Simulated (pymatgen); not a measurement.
# InGaP₂: X-ray and neutron lines compared

InGaP₂ in the trigonal space group R3m; a = 4.055 Å and c = 19.903 Å (computed by DFT). Both patterns were computed from this one structure by kinematic theory, for Cu Kα radiation (1.5418 Å) and neutrons of 1.1545 Å (nuclear scattering alone). The axis Q = 4π sin θ/λ doesn’t depend on the wavelength, so lines of the same planes stand at the same place.

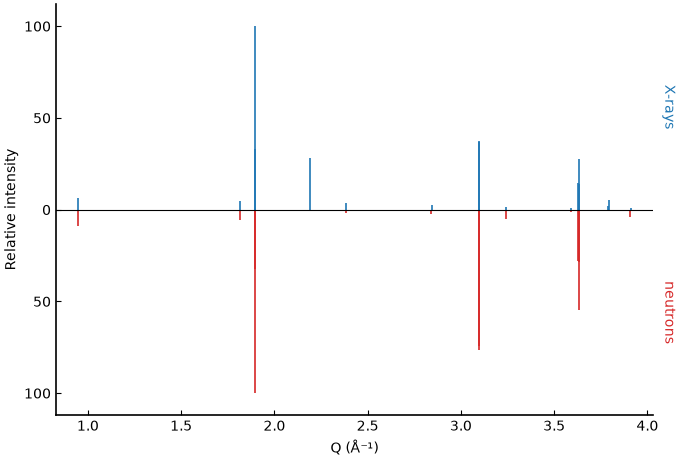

(012), at d = 3.311 Å, is the strongest line with both in the range shown. (110) goes from 38 % with X-rays to 77 % with neutrons. X-rays scatter from electrons, so In with 49 of them outweighs P with 15, and the atoms' scattering falls off towards high Q. Neutrons scatter from nuclei, without such a fall-off, and with scattering lengths that have nothing to do with the number of electrons: 4.1 fm for In, 7.3 fm for Ga and 5.1 fm for P. The X-ray pattern was computed with B factors of 0.3 to 0.4 Å², the neutron pattern with the atoms at rest. Both patterns are scaled to their strongest line in the range shown; lines under about 0.5 % are missing. The run says nothing on whether this crystal structure is the stable one.

What the underlying runs cost (pymatgen, InGaP2), all on 1 thread of Arm Neoverse V2, shared host:

| run | wall time |
| --- | --- |
| X-ray powder pattern | 1.4 s |
| neutron powder pattern | 1.3 s |
